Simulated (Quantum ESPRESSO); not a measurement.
# Neighbours in PbO, shell by shell

Litharge (PbO), tetragonal, space group P4/nmm (No. 129), with a = 4.052 Å and c = 5.547 Å. Cell and atoms were relaxed with PBE in Quantum ESPRESSO.

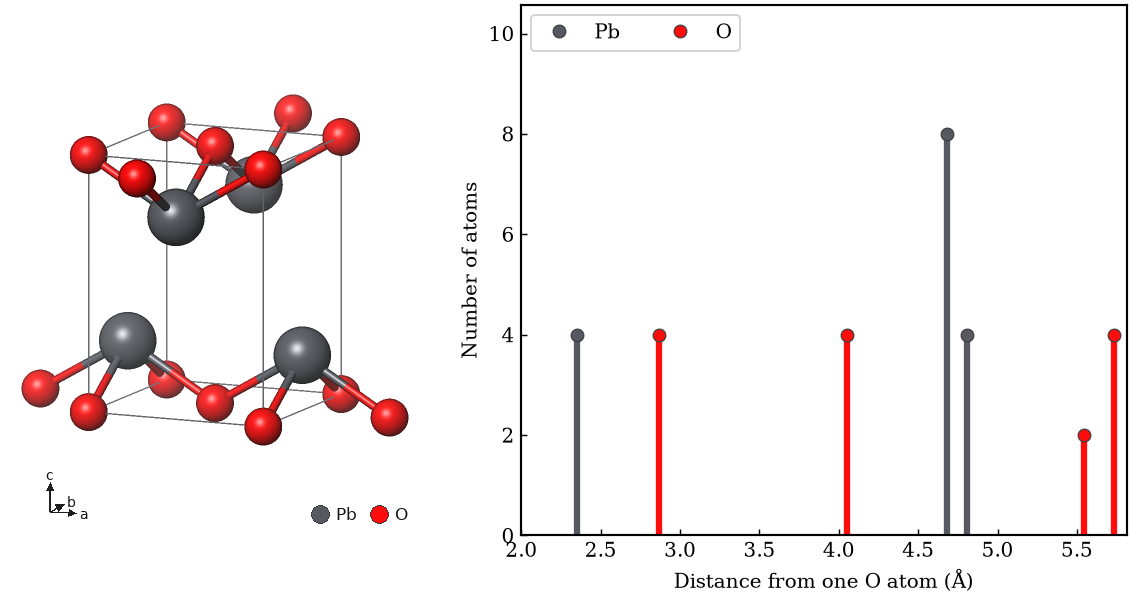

Counting outward from one O, the atoms come in shells: 4 Pb at 2.35 Å, 4 O at 2.87 Å, 4 O at 4.05 Å and 8 Pb at 4.68 Å. A pair distribution function has its peaks at these distances, each broadened by the atoms' motion. The nearest other O atoms lie 2.87 Å away, 1.22 times as far as the first shell.

| distance (Å) | element | atoms |
| --- | --- | --- |
| 2.349 | Pb | 4 |
| 2.866 | O | 4 |
| 4.052 | O | 4 |
| 4.684 | Pb | 8 |
| 4.806 | Pb | 4 |
| 5.547 | O | 2 |
| 5.731 | O | 4 |

The run (Quantum ESPRESSO's pw.x, cell relaxation, PBE, PbO, 4 atoms, k-mesh 6×6×4, cutoff 612.3 eV) took 89 s on 8 MPI ranks of Arm Neoverse V2, shared host.

[This study's Quantum ESPRESSO runs used version 7.5.]
